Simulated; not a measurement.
## Single-point calculation of Hf3N2 (part 1 of 2)

Hf3N2 (slab, 10 atoms in the cell), computed with DFT, PBE, plane waves, PAW, Ueff = 3 eV on Hf d, no spin polarisation.

The structure derives from a Materials Project entry. Figures and captions count atoms from 1; the log counts them from 0 in places.

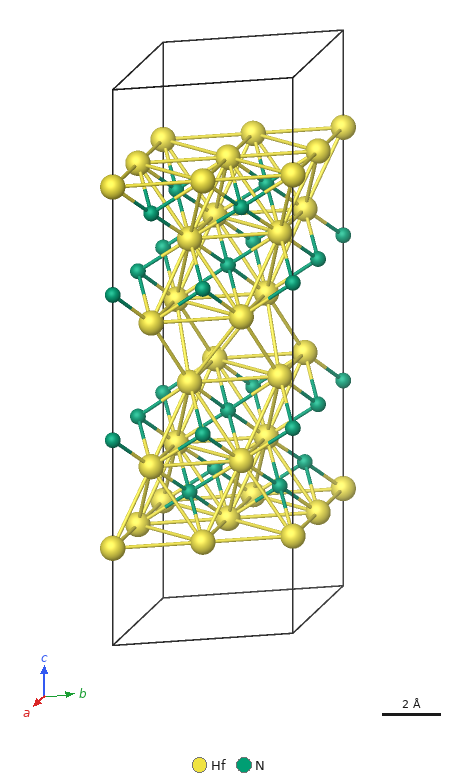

**Figure 1.** The input geometry (ball-and-stick view of the 2 × 2 repeat of the cell, with the vacuum cut short, seen slightly off an axis).

Results in brief:

| quantity | value |
| --- | --- |
| outcome | converged |
| electrons treated | 176 |
| free energy | −95857.5112 eV |
| Fermi energy | 10.550 eV |
| gap on the k-point mesh | none (metallic) |
| largest force (length of the vector) | 0.453 eV/Å |
| hardware | 1 thread of Intel Xeon @ 2.50GHz (Skylake/Cascade Lake), 32 GiB of memory available, shared host |
| wall time | 98 s |
| peak memory | 1 GiB |

Notes:

Settings chosen away from the usual ones: scf.initial_density.chi_scale set to 0.1; basis.ecutrho_ratio set to 6; hamiltonian.hubbard set to {"sites": [{"species": "Hf", "l": "d", "u_eff": 3.0}], "double_counting": "fll"}. Spin–orbit coupling is left out, which matters for Hf.

Input file:
```yaml
crystal:
  lattice:
    - [3.2255298418, 0.0, 0.0]
    - [-1.6127649209, 2.7933907837, 0.0]
    - [0.0, 0.0, 28.0632658015]
  atoms:
    - { symbol: Hf, position: [0.0, 0.0, 0.2683167849] }
    - { symbol: "N", position: [0.3333333333, 0.6666666667, 0.3150182783] }
    - { symbol: Hf, position: [0.6666666667, 0.3333333333, 0.360199947] }
    - { symbol: "N", position: [0.0, 0.0, 0.4068231527] }
    - { symbol: Hf, position: [0.3333333333, 0.6666666667, 0.4554950476] }
    - { symbol: Hf, position: [0.6666666667, 0.3333333333, 0.5445049568] }
    - { symbol: "N", position: [0.0, 0.0, 0.593176849] }
    - { symbol: Hf, position: [0.3333333333, 0.6666666667, 0.6398000505] }
    - { symbol: "N", position: [0.6666666667, 0.3333333333, 0.6849817184] }
    - { symbol: Hf, position: [0.0, 0.0, 0.7316832148] }
basis:
  ecutwfc: 420
  ecutrho_ratio: 6
kpoints:
  mp_grid: { grid: [12, 12, 1] }
hamiltonian:
  xc: pbe
  hubbard: { sites: [{ species: Hf, l: d, u_eff: 3.0 }], double_counting: fll }
scf:
  occupations: { method: gaussian, width: 0.1 }
  initial_density: { chi_scale: 0.1 }
output:
  forces: true
  eigenvalues: true
efield:
  axis: 3
  dipole_correction: true
  ramp_width: 0.04
```

Run as:
```bash
dft run input.yaml --threads 1 --pin off --max-ram 2560MiB --backend cpu --events-out ev --progress --plain --runs-dir out
```

The program's output:
```
Hf: projections on atomic orbitals take those of the free atom [Kr 4d10] 4f14 5s2 5p6 5d2 6s2, of charge +0.00 (hamiltonian.pseudopotentials.projection_atoms); the dataset's partial waves leave at most 4.9e-5 of an orbital's norm unspanned inside its sphere
N: projections on atomic orbitals take those of the free atom [He] 2s2 2p3, of charge +0.00 (hamiltonian.pseudopotentials.projection_atoms); the dataset's partial waves leave at most 9.3e-9 of an orbital's norm unspanned inside its sphere
Engine: dft, x86_64-unknown-linux-gnu
Pseudopotentials: kind: paw
Pseudopotential: Hf, paw, valence charge 26, recommended cutoff 420 eV (normal), Hf.paw
Pseudopotential: N, paw, valence charge 5, recommended cutoff 420 eV (normal), N.paw
Functional definition: PBE
  parameter kappa = 0.804
  parameter beta = 0.06672455060314922
  exchange = pbe_x(kappa = kappa, mu = beta*pi^2/3)
  correlation = pbe_c(beta = beta)
Crystal: 10 atoms, lattice volume = 252.855 Å³
Basis set: ecut = 420 eV, 5001 PW (Γ), exchange–correlation on 54×54×480 points (8 copies of the dense FFT grid, shifted against one another)
Bands: 106, of which v1, the nominal top of the filled ones, is band 88 counted from 1 (87 counted from 0)
Symmetry: 6 space group operations
k-points: 19 of 144 (time reversal used)
Non-local potential: Hf, projectors of the file, l = 0: 3, l = 1: 2, l = 2: 2, l = 3: 3
Non-local potential: N, projectors of the file, l = 0: 2, l = 1: 2, l = 2: 1
PAW form: soft (Blöchl's): semilocal exchange-correlation on the pseudo side does not see the compensation charge
PAW one-centre angular grid: Hf, 590 points (default); XC on 64 Gauss nodes
PAW one-centre angular grid: N, 110 points (default); XC on 64 Gauss nodes
Initial density: superposition of atomic densities (chi_scale 0.1, normalization cell, long waves kept whole (reshape's long-wave potential 2.03 eV rms))
Initial wavefunctions: pseudopotential atomic-orbital guess
Functional: x = pbe(κ = 0.804, μ = 0.2195149727645171), c = pbe(β = 0.06672455060314922)
SCF iter   1: F=—  HF=-95865.112800 eV  |F-HF|=—  |Δ(HF+E_count)|=         —  Δρ=5.43e-2  dr2=6.21e1  ethr=3.10e-3  p=0.000 e·Å  D=2.38e-8 V/Å  ΔV_dip=-0.00 eV  dr2_dipole=7.98e-6  V_vac-E_F(+/−)=3.49/3.49 eV  ⟨swp⟩=5.6  Hψ=7000  notcnv=0  defer=38
efield: sawtooth ramp at fractional position 0.9800 (placed from the atoms, in the widest stretch of the axis that holds none; the zero of the levels goes with the place), width 0.0400; the density the first Hamiltonian is built on has a dipole p = 0.000 e·Å; the dipole correction subtracts the counter field D = 2.38e-8 V/Å, which shifts the + side's vacuum level by -0.00 eV against the − side's; the planar-averaged density in the ramp window peaks in size at 1.2e-6 e/Å³
preconditioner: auto → LDOS  [metal: Δε(μ)=0.011 eV  Ē_g=17.727 eV  σ=0.100 eV  W_gap=0.06  n_scr=88 (ndim 8)  ℏωp=29.9 eV  f_vac=0.415  D(μ)=6.17/eV (n_scr^D=18)  β→1.0]
SCF iter   2: F=—  HF=-95868.004403 eV  |F-HF|=—  |Δ(HF+E_count)|=    2.89e0  Δρ=7.31e-2  dr2=2.59e2  ethr=3.10e-3  p=-0.000 e·Å  D=-9.40e-6 V/Å  ΔV_dip=0.00 eV  dr2_dipole=1.85e-4  V_vac-E_F(+/−)=3.41/3.41 eV  ⟨swp⟩=5.2  Hψ=4748  notcnv=0  defer=204  recentre
SCF iter   3: F=—  HF=-95859.276957 eV  |F-HF|=—  |Δ(HF+E_count)|=    8.73e0  Δρ=2.70e-2  dr2=1.53e1  ethr=3.10e-3  p=0.000 e·Å  D=1.10e-5 V/Å  ΔV_dip=-0.00 eV  dr2_dipole=1.08e-4  V_vac-E_F(+/−)=3.98/3.98 eV  ⟨swp⟩=3.6  Hψ=4225  notcnv=0  defer=216
SCF iter   4: F=—  HF=-95857.815897 eV  |F-HF|=—  |Δ(HF+E_count)|=    1.46e0  Δρ=1.54e-2  dr2=2.22e0  ethr=3.10e-3  p=0.000 e·Å  D=6.82e-6 V/Å  ΔV_dip=-0.00 eV  dr2_dipole=2.96e-4  V_vac-E_F(+/−)=4.25/4.25 eV  ⟨swp⟩=3.6  Hψ=3755  notcnv=0  defer=218
SCF iter   5: F=—  HF=-95857.531475 eV  |F-HF|=—  |Δ(HF+E_count)|=   2.84e-1  Δρ=5.84e-3  dr2=2.11e-1  ethr=1.26e-3  p=-0.000 e·Å  D=-3.01e-5 V/Å  ΔV_dip=0.00 eV  dr2_dipole=5.21e-5  V_vac-E_F(+/−)=4.24/4.24 eV  ⟨swp⟩=2.9  Hψ=3667  notcnv=0  defer=203
SCF iter   6: F=—  HF=-95857.523731 eV  |F-HF|=—  |Δ(HF+E_count)|=   7.74e-3  Δρ=3.46e-3  dr2=1.31e-1  ethr=1.20e-4  p=-0.000 e·Å  D=-4.51e-5 V/Å  ΔV_dip=0.00 eV  dr2_dipole=6.56e-6  V_vac-E_F(+/−)=4.19/4.19 eV  ⟨swp⟩=3.0  Hψ=3259  notcnv=0  defer=203
SCF iter   7: F=—  HF=-95857.519893 eV  |F-HF|=—  |Δ(HF+E_count)|=   3.84e-3  Δρ=3.14e-3  dr2=5.67e-2  ethr=7.44e-5  p=-0.000 e·Å  D=-2.38e-5 V/Å  ΔV_dip=0.00 eV  dr2_dipole=2.64e-5  V_vac-E_F(+/−)=4.18/4.18 eV  ⟨swp⟩=2.2  Hψ=3019  notcnv=0  defer=203
SCF iter   8: F=—  HF=-95857.511993 eV  |F-HF|=—  |Δ(HF+E_count)|=   7.90e-3  Δρ=1.52e-3  dr2=1.50e-2  ethr=3.22e-5  p=-0.000 e·Å  D=-8.05e-6 V/Å  ΔV_dip=0.00 eV  dr2_dipole=1.42e-5  V_vac-E_F(+/−)=4.17/4.17 eV  ⟨swp⟩=2.2  Hψ=3090  notcnv=0  defer=201
SCF iter   9: F=—  HF=-95857.511610 eV  |F-HF|=—  |Δ(HF+E_count)|=   3.83e-4  Δρ=8.76e-4  dr2=1.17e-2  ethr=8.55e-6  p=0.000 e·Å  D=1.53e-5 V/Å  ΔV_dip=-0.00 eV  dr2_dipole=6.19e-6  V_vac-E_F(+/−)=4.18/4.18 eV  ⟨swp⟩=2.1  Hψ=3479  notcnv=0  defer=203
SCF iter  10: F=—  HF=-95857.511264 eV  |F-HF|=—  |Δ(HF+E_count)|=   3.46e-4  Δρ=4.79e-4  dr2=6.71e-4  ethr=6.67e-6  p=0.000 e·Å  D=3.20e-6 V/Å  ΔV_dip=-0.00 eV  dr2_dipole=1.19e-5  V_vac-E_F(+/−)=4.17/4.17 eV  ⟨swp⟩=1.9  Hψ=2256  notcnv=0  defer=203
SCF iter  11: F=—  HF=-95857.511194 eV  |F-HF|=—  |Δ(HF+E_count)|=   6.96e-5  Δρ=2.76e-4  dr2=4.11e-4  ethr=3.81e-7  p=-0.000 e·Å  D=-4.52e-6 V/Å  ΔV_dip=0.00 eV  dr2_dipole=1.79e-6  V_vac-E_F(+/−)=4.17/4.17 eV  ⟨swp⟩=2.8  Hψ=3562  notcnv=0  defer=203
SCF iter  12: F=—  HF=-95857.511163 eV  |F-HF|=—  |Δ(HF+E_count)|=   3.16e-5  Δρ=1.16e-4  dr2=5.60e-5  ethr=2.33e-7  p=-0.000 e·Å  D=-9.37e-6 V/Å  ΔV_dip=0.00 eV  dr2_dipole=2.55e-6  V_vac-E_F(+/−)=4.17/4.17 eV  ⟨swp⟩=2.0  Hψ=2842  notcnv=0  defer=203
SCF iter  13: F=—  HF=-95857.511165 eV  |F-HF|=—  |Δ(HF+E_count)|=   2.01e-6  Δρ=4.55e-5  dr2=7.32e-6  ethr=3.18e-8  p=-0.000 e·Å  D=-1.88e-6 V/Å  ΔV_dip=0.00 eV  dr2_dipole=2.92e-6  V_vac-E_F(+/−)=4.16/4.16 eV  ⟨swp⟩=2.3  Hψ=3580  notcnv=0  defer=203
SCF iter  14: F=—  HF=-95857.511166 eV  |F-HF|=—  |Δ(HF+E_count)|=   1.15e-6  Δρ=2.41e-5  dr2=1.30e-6  ethr=4.16e-9  p=0.000 e·Å  D=3.95e-6 V/Å  ΔV_dip=-0.00 eV  dr2_dipole=3.26e-9  V_vac-E_F(+/−)=4.16/4.16 eV  ⟨swp⟩=2.2  Hψ=3542  notcnv=0  defer=203
SCF iter  15: F=—  HF=-95857.511165 eV  |F-HF|=—  |Δ(HF+E_count)|=   1.05e-6  Δρ=1.29e-5  dr2=5.25e-7  ethr=7.37e-10  p=0.000 e·Å  D=4.33e-6 V/Å  ΔV_dip=-0.00 eV  dr2_dipole=1.81e-7  V_vac-E_F(+/−)=4.16/4.16 eV  ⟨swp⟩=3.1  Hψ=4360  notcnv=0  defer=203
SCF iter  16: F=—  HF=-95857.511165 eV  |F-HF|=—  |Δ(HF+E_count)|=   3.26e-8  Δρ=8.51e-6  dr2=3.98e-7  ethr=2.99e-10  p=0.000 e·Å  D=3.47e-6 V/Å  ΔV_dip=-0.00 eV  dr2_dipole=3.26e-7  V_vac-E_F(+/−)=4.16/4.16 eV  ⟨swp⟩=2.2  Hψ=3414  notcnv=0  defer=203
SCF iter  17: F=—  HF=-95857.511165 eV  |F-HF|=—  |Δ(HF+E_count)|=   4.61e-8  Δρ=6.33e-6  dr2=2.92e-7  ethr=2.26e-10  p=0.000 e·Å  D=2.10e-6 V/Å  ΔV_dip=-0.00 eV  dr2_dipole=2.54e-7  V_vac-E_F(+/−)=4.16/4.16 eV  ⟨swp⟩=2.3  Hψ=3026  notcnv=0  defer=201
SCF iter  18: F=—  HF=-95857.511165 eV  |F-HF|=—  |Δ(HF+E_count)|=   6.68e-8  Δρ=5.06e-6  dr2=1.60e-7  ethr=1.66e-10  p=-0.000 e·Å  D=-1.83e-6 V/Å  ΔV_dip=0.00 eV  dr2_dipole=8.00e-8  V_vac-E_F(+/−)=4.16/4.16 eV  ⟨swp⟩=2.1  Hψ=3070  notcnv=0  defer=201
SCF iter  19: F=—  HF=-95857.511165 eV  |F-HF|=—  |Δ(HF+E_count)|=   3.51e-9  Δρ=1.58e-6  dr2=1.24e-7  ethr=5.68e-11  p=-0.000 e·Å  D=-1.72e-6 V/Å  ΔV_dip=0.00 eV  dr2_dipole=1.32e-7  V_vac-E_F(+/−)=4.16/4.16 eV  ⟨swp⟩=17.4  Hψ=11778  notcnv=0
SCF iter  20: F=-95857.511165 eV  HF=-95857.511165 eV  |F-HF|=1.12e-7  |Δ(HF+E_count)|=  6.11e-10  Δρ=1.19e-6  dr2=5.60e-8  ethr=5.68e-11  p=-0.000 e·Å  D=-1.02e-6 V/Å  ΔV_dip=0.00 eV  dr2_dipole=5.87e-8  V_vac-E_F(+/−)=4.16/4.16 eV  ⟨swp⟩=4.7  Hψ=6013  notcnv=0
SCF 1 converged in 20 iterations: F = -95857.511165 eV  dr2 = 5.60e-8
  greatest PAW one-centre occupation: 0.999 electrons in one spin orbital (limit 2), on the Hf atom at site 0 (counted from 0), in its partial waves of l = 0
```

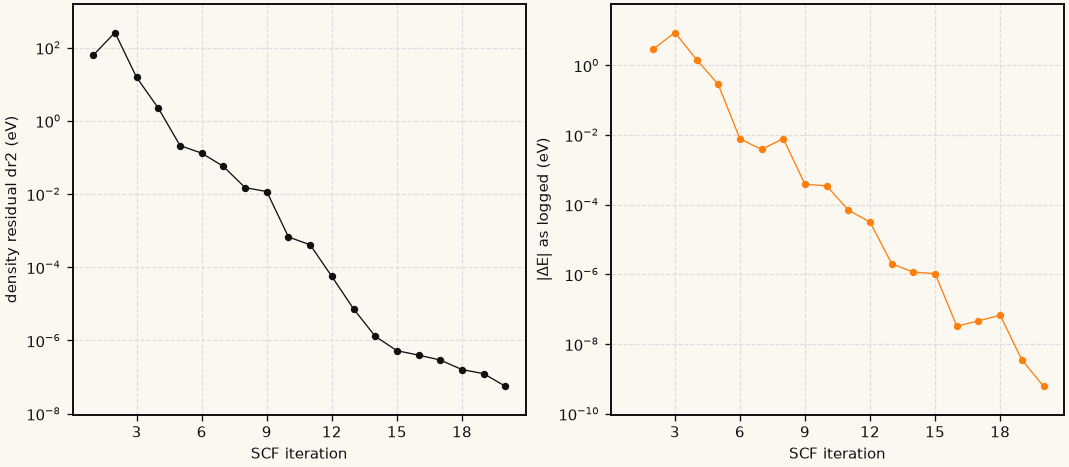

**Figure 2.** Convergence of the self-consistent field: density residual dr2 and size of the energy change against the SCF iteration. The residual comes down, with one marked jump up, by a factor of about 4, at step 2.

```
SCF converged after 20 iterations
Free energy (F): -95857.511165 eV
Harris-Foulkes:  -95857.511165 eV  (|F-HF|=1.12e-7)
Internal energy: -95857.485582 eV  (E = F + TS)
E sigma→0 (E₀):  -95857.498373 eV
Entropy (-TS):   -0.025583 eV (-2.558 meV/atom)
Fermi energy:    10.549528 eV
Dipole field:    D = 0.000289 V/Å  (p = 0.000404 e·Å, saw-weighted, corrected)
Work function:   Φ+ = 4.1602 eV   Φ− = 4.1683 eV
Levels:          The Fermi level and band energies are counted from a zero that moves with the ramp; work functions are not
```
